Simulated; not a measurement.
## ScAl2: one change and its effect

System: ScAl2 (6 atoms in the cell).
Method of run 1: DFT r2SCAN, scalar-relativistic, plane waves, PAW, no spin polarisation.

The structure derives from a Materials Project entry. Text and figures count atoms from 1; the logs count them from 0 in places.

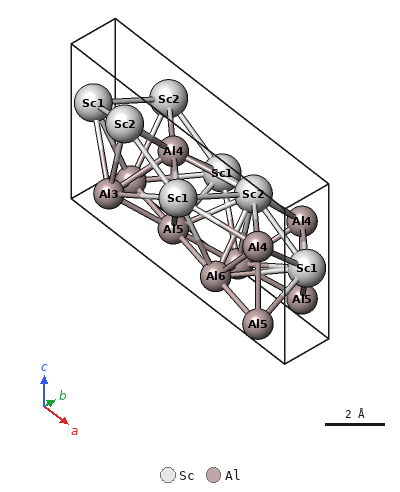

Fig. 1: The structure as given in the input (ball-and-stick view of the cell 2 times as large as that of the calculation, set on its symmetry axes, seen slightly off an axis; atoms are numbered from 1 in the order of the input). An atom can appear more than once, as a periodic image. Near neighbours in the periodic cell (some may lie outside the picture): Sc has 12 Al at 2.96 to 3.30 Å and 4 Sc at 3.11 to 3.44 Å; Al has 6 Al at 2.67 Å and 6 Sc at 2.96 to 3.30 Å.

Input, run 1:
```yaml
crystal:
  lattice:
    - [0.0, 3.7776526849, 3.7776526849]
    - [3.7776526849, 0.0, 3.7776526849]
    - [3.7776526849, 3.7776526849, 0.0]
  atoms:
    - { symbol: Sc, position: [0.5374363045, 0.4625636955, 0.5] }
    - { symbol: Sc, position: [0.75, 0.75, 0.75] }
    - { symbol: Al, position: [0.125, 0.125, 0.125] }
    - { symbol: Al, position: [0.625, 0.125, 0.125] }
    - { symbol: Al, position: [0.125, 0.625, 0.125] }
    - { symbol: Al, position: [0.125, 0.125, 0.625] }
basis:
  ecutwfc: 500
kpoints:
  mp_grid: { grid: [12, 12, 12] }
hamiltonian:
  xc: r2scan
scf:
  occupations: { method: gaussian, width: 0.15 }
output:
  forces: true
  stress: true
  eigenvalues: true
```

Command:
```bash
dft run input.yaml --threads 1 --pin off --max-ram 2560MiB --backend cpu --events-out ev --progress --plain --runs-dir out
```

Hardware: 1 thread of AMD EPYC (Zen 5), 32 GiB of memory available, shared host.

Output, shortened to warnings, some set-up lines, iterations and results (run 1):
```
Basis set: ecut = 500 eV, 2733 PW (Γ), exchange–correlation on 160×160×160 points (64 copies of the dense FFT grid, shifted against one another)
Symmetry: 2 space group operations
k-points: 476 of 1728 (time reversal used)
Initial density: superposition of atomic densities (neutral atoms: chi_scale 0, normalization atom), corrected by the library's trained network
[...]
SCF iter   1: F=—  HF=-6445.904103 eV  |F-HF|=—  |Δ(HF+E_count)|=         —  Δρ=9.46e-3  dr2=1.42e-1  dr2_τ=3.14e-2  ethr=1.77e-3  ⟨swp⟩=5.9  Hψ=55622  notcnv=0
SCF iter   2: F=—  HF=-6445.957683 eV  |F-HF|=—  |Δ(HF+E_count)|=   5.36e-2  Δρ=3.04e-3  dr2=1.23e-2  dr2_τ=1.15e-3  ethr=4.18e-4  ⟨swp⟩=3.0  Hψ=25002  notcnv=0  defer=489
SCF iter   3: F=—  HF=-6445.956624 eV  |F-HF|=—  |Δ(HF+E_count)|=   1.06e-3  Δρ=1.22e-3  dr2=1.33e-3  dr2_τ=1.02e-4  ethr=3.61e-5  ⟨swp⟩=2.5  Hψ=15699  notcnv=0  defer=489
SCF iter   4: F=—  HF=-6445.956938 eV  |F-HF|=—  |Δ(HF+E_count)|=   3.14e-4  Δρ=2.86e-4  dr2=9.56e-5  dr2_τ=1.48e-6  ethr=3.91e-6  ⟨swp⟩=2.1  Hψ=17693  notcnv=0  defer=489
SCF iter   5: F=—  HF=-6445.956938 eV  |F-HF|=—  |Δ(HF+E_count)|=   2.53e-9  Δρ=9.61e-5  dr2=1.75e-5  dr2_τ=1.17e-6  ethr=2.81e-7  ⟨swp⟩=3.0  Hψ=19117  notcnv=0  defer=489
SCF iter   6: F=—  HF=-6445.956935 eV  |F-HF|=—  |Δ(HF+E_count)|=   2.34e-6  Δρ=3.71e-5  dr2=1.96e-6  dr2_τ=1.31e-7  ethr=5.16e-8  ⟨swp⟩=2.7  Hψ=17007  notcnv=0  defer=489
SCF iter   7: F=-6445.956935 eV  HF=-6445.956935 eV  |F-HF|=4.37e-8  |Δ(HF+E_count)|=   1.19e-7  Δρ=7.90e-6  dr2=9.32e-8  dr2_τ=2.65e-9  ethr=2.94e-10  ⟨swp⟩=8.4  Hψ=49533  …
SCF 1 converged in 7 iterations: F = -6445.956935 eV  dr2 = 9.32e-8
SCF converged after 7 iterations
Free energy (F): -6445.956935 eV
Harris-Foulkes:  -6445.956935 eV  (|F-HF|=4.37e-8)
Internal energy: -6445.918348 eV  (E = F + TS)
E sigma→0 (E₀):  -6445.937642 eV
Entropy (-TS):   -0.038588 eV (-6.431 meV/atom)
Fermi energy:    9.081651 eV
--- Per-component energies (eV) ---
  E_band       = -313.026888
  E_kinetic    = 618.034705
  E_local      = -1947.988932  (includes V_loc(G=0)·N_el)
  E_nonlocal   = 202.518899
  E_hartree    = 729.612492
  E_xc         = -349.663971
  E_vxc        = -410.440851  (∫ρ·V_xc dr)
  E_paw        = -3821.466251  (= ΣΔE_a)
  E_vpaw       = -257.585383  (= ΣTr[D̂ρ^β])
  E_aug_tail   = 0.000007  (compensation charges beyond the density's cutoff)
  E_vtau       = 23.216194  (kinetic-family band-sum trace: ∫τ·v_τ [+ j·A + Jᵃ·Aᵃ] dr)
  E_ewald      = -1876.247880
  E_core_change = -0.717416  (= ΣΔE_core)
  E_smearing   = -0.038588  (= −TS)
  E_closure    = -0.000000  (closes the sum)
  Σ components = -6445.956935   (vs F -6445.956935, Δ=0.00e0)
--- Forces (eV/Å), atoms counted from 1 ---
  atom   1  Sc     0.80657084    -0.80657084    -0.02910280
  atom   2  Sc    -0.21212835     0.21212835    -0.05549147
  atom   3  Al    -0.19713857     0.14429684     0.04143758
  atom   4  Al    -0.12662134     0.12662134    -0.03069151
  atom   5  Al    -0.12634417     0.12634417     0.03240337
  atom   6  Al    -0.14429684     0.19713857     0.04143758
  max |Σ_I F_I| component: 4.16e-5 eV/Å
--- Stress (GPa, compression-positive) ---
        0.655160      -0.340949       0.224150
       -0.340949       0.655160      -0.224150
        0.224150      -0.224150       0.284437
  P = ⅓ Tr σ = 0.5316 GPa (5.316 kbar)
```

The input of run 2 differs as follows (lines with − go, lines with + come):
```diff
-    - { symbol: Sc, position: [0.5374363045, 0.4625636955, 0.5] }
+    - { symbol: Sc, position: [0.5187181523, 0.4812818477, 0.5] }
```

Predict how the results change.

With the same functional and potentials, run 2 lies 14.1 meV per atom lower. The pressure goes from 0.53 to 0.17 GPa. The largest force goes from 1.141 to 0.561 eV/Å. The number of SCF iterations is the same.

Output, shortened to warnings, some set-up lines, iterations and results (run 2):
```
Basis set: ecut = 500 eV, 2733 PW (Γ), exchange–correlation on 160×160×160 points (64 copies of the dense FFT grid, shifted against one another)
Symmetry: 2 space group operations
k-points: 476 of 1728 (time reversal used)
Initial density: superposition of atomic densities (neutral atoms: chi_scale 0, normalization atom), corrected by the library's trained network
[...]
SCF iter   1: F=—  HF=-6445.989532 eV  |F-HF|=—  |Δ(HF+E_count)|=         —  Δρ=9.39e-3  dr2=1.38e-1  dr2_τ=3.10e-2  ethr=1.77e-3  ⟨swp⟩=5.9  Hψ=55745  notcnv=0
SCF iter   2: F=—  HF=-6446.042565 eV  |F-HF|=—  |Δ(HF+E_count)|=   5.30e-2  Δρ=3.02e-3  dr2=1.19e-2  dr2_τ=1.13e-3  ethr=4.07e-4  ⟨swp⟩=3.0  Hψ=25027  notcnv=0  defer=495
SCF iter   3: F=—  HF=-6446.041461 eV  |F-HF|=—  |Δ(HF+E_count)|=   1.10e-3  Δρ=1.21e-3  dr2=1.31e-3  dr2_τ=9.88e-5  ethr=3.49e-5  ⟨swp⟩=2.6  Hψ=15856  notcnv=0  defer=495
SCF iter   4: F=—  HF=-6446.041756 eV  |F-HF|=—  |Δ(HF+E_count)|=   2.95e-4  Δρ=2.79e-4  dr2=8.77e-5  dr2_τ=9.00e-7  ethr=3.84e-6  ⟨swp⟩=2.0  Hψ=17675  notcnv=0  defer=495
SCF iter   5: F=—  HF=-6446.041754 eV  |F-HF|=—  |Δ(HF+E_count)|=   2.23e-6  Δρ=4.44e-5  dr2=2.06e-6  dr2_τ=2.02e-7  ethr=2.58e-7  ⟨swp⟩=3.0  Hψ=18279  notcnv=0  defer=495
SCF iter   6: F=—  HF=-6446.041755 eV  |F-HF|=—  |Δ(HF+E_count)|=   8.24e-7  Δρ=2.85e-5  dr2=1.55e-6  dr2_τ=9.15e-8  ethr=6.07e-9  ⟨swp⟩=2.7  Hψ=18018  notcnv=0  defer=495
SCF iter   7: F=-6446.041754 eV  HF=-6446.041754 eV  |F-HF|=4.39e-9  |Δ(HF+E_count)|=   1.73e-7  Δρ=5.28e-6  dr2=3.53e-8  dr2_τ=1.62e-9  ethr=2.94e-10  ⟨swp⟩=8.3  Hψ=49669  …
SCF 1 converged in 7 iterations: F = -6446.041754 eV  dr2 = 3.53e-8
SCF converged after 7 iterations
Free energy (F): -6446.041754 eV
Harris-Foulkes:  -6446.041754 eV  (|F-HF|=4.39e-9)
Internal energy: -6446.004169 eV  (E = F + TS)
E sigma→0 (E₀):  -6446.022962 eV
Entropy (-TS):   -0.037586 eV (-6.264 meV/atom)
Fermi energy:    9.083585 eV
--- Per-component energies (eV) ---
  E_band       = -313.115739
  E_kinetic    = 617.734819
  E_local      = -1943.428785  (includes V_loc(G=0)·N_el)
  E_nonlocal   = 202.342015
  E_hartree    = 727.428047
  E_xc         = -349.597530
  E_vxc        = -410.334415  (∫ρ·V_xc dr)
  E_paw        = -3821.392837  (= ΣΔE_a)
  E_vpaw       = -257.482502  (= ΣTr[D̂ρ^β])
  E_aug_tail   = 0.000007  (compensation charges beyond the density's cutoff)
  E_vtau       = 23.202477  (kinetic-family band-sum trace: ∫τ·v_τ [+ j·A + Jᵃ·Aᵃ] dr)
  E_ewald      = -1878.372489
  E_core_change = -0.717416  (= ΣΔE_core)
  E_smearing   = -0.037586  (= −TS)
  E_closure    = -0.000000  (closes the sum)
  Σ components = -6446.041754   (vs F -6446.041754, Δ=0.00e0)
--- Forces (eV/Å), atoms counted from 1 ---
  atom   1  Sc     0.39632306    -0.39632306    -0.00701223
  atom   2  Sc    -0.10490208     0.10490208    -0.01373720
  atom   3  Al    -0.08804617     0.07529627     0.01013944
  atom   4  Al    -0.06401903     0.06401903    -0.01582247
  atom   5  Al    -0.06404872     0.06404872     0.01629123
  atom   6  Al    -0.07529627     0.08804617     0.01013944
  max |Σ_I F_I| component: 1.08e-5 eV/Å
--- Stress (GPa, compression-positive) ---
        0.206615      -0.086923       0.122333
       -0.086923       0.206615      -0.122333
        0.122333      -0.122333       0.111612
  P = ⅓ Tr σ = 0.1749 GPa (1.749 kbar)
```

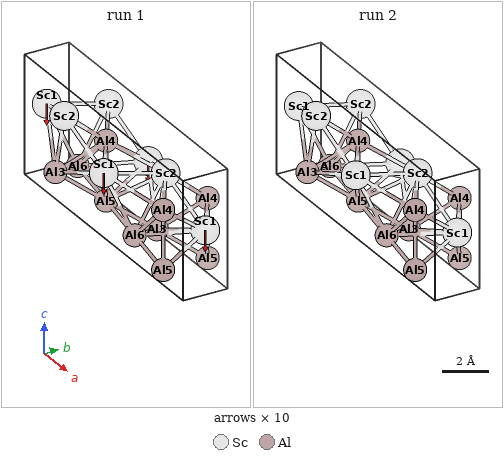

Fig. 2: The two input geometries at one scale (ball-and-stick view of the cell 2 times as large as that of the calculation, set on its symmetry axes, seen slightly off an axis). The red arrows on the first give the shifts of the atoms relative to the cell, magnified 10 times. The atom that moves furthest is Sc1 (0.100 Å). Al stays in place. The lattice vectors keep their values. Among the contacts that change: Sc1–Al3 3.304 → 3.218 Å, Sc1–Sc2 3.437 → 3.354 Å, Sc1–Al4 3.223 → 3.176 Å.

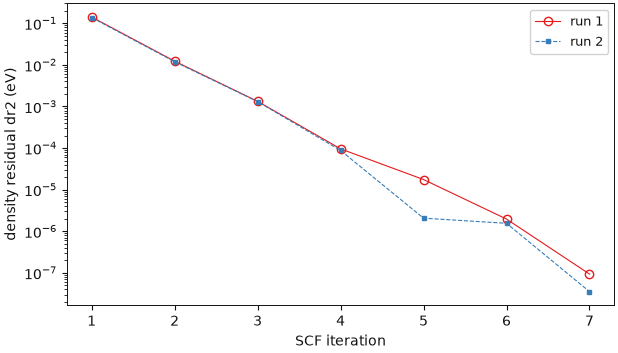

Fig. 3: Convergence of the two runs: density residual dr2 against the SCF iteration. Run 1 takes 7 iterations in all, and run 2 takes 7.

The two runs side by side:

| quantity | run 1 | run 2 |
| --- | --- | --- |
| outcome | converged | converged |
| free energy per atom (eV) | −1074.3262 | −1074.3403 |
| energy per atom, smearing taken to zero (eV) | −1074.3229 | −1074.3372 |
| gap on the mesh (eV) | 0.00 | 0.00 |
| pressure (GPa) | 0.53 | 0.17 |
| largest force (eV/Å) | 1.141 | 0.561 |
| SCF iterations | 7 | 7 |
| irreducible k-points | 476 | 476 |
| plane waves at Γ | 2733 | 2733 |
| wall time (shared host) | 67 s | 67 s |
